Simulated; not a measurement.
# The band structure of CuCl

Nantokite (CuCl) in the cubic space group F4̄3m; a = 5.290 Å. These bands were calculated with the PBEsol functional (a plane-wave cutoff of 420 eV and 12 × 12 × 12 k-points). Dots are the computed points. Zero is the top of the valence band.

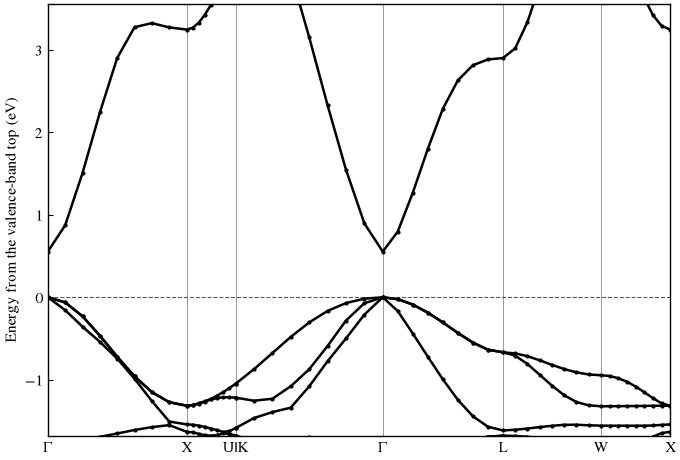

Both band edges lie at Γ on this path. The smallest gap on the path, 0.55 eV, is a vertical one to within 0.01 eV. Gaps from PBEsol tend to fall short of measured ones, often by a third or more.

| point | highest filled (eV) | lowest empty (eV) | difference (eV) |
| --- | --- | --- | --- |
| Γ | 0.00 | 0.55 | 0.55 |
| X | −1.31 | 3.25 | 4.56 |
| U | −1.05 | 4.09 | 5.14 |
| K | −1.05 | 4.09 | 5.14 |
| L | −0.67 | 2.90 | 3.57 |
| W | −0.94 | 4.96 | 5.90 |

Some of these levels lie outside the frame of the plot.

Wall times of the underlying runs (PBEsol, CuCl, 2 atoms, k-mesh 12×12×12, cutoff 420 eV), all on 4 threads of Arm Neoverse V2, shared host:

| run | dense mesh | wall time |
| --- | --- | --- |
| SCF | – | 1.6 s |
| SCF, dense-mesh levels and bands, from a saved state | 18×18×18 | 4.1 s |
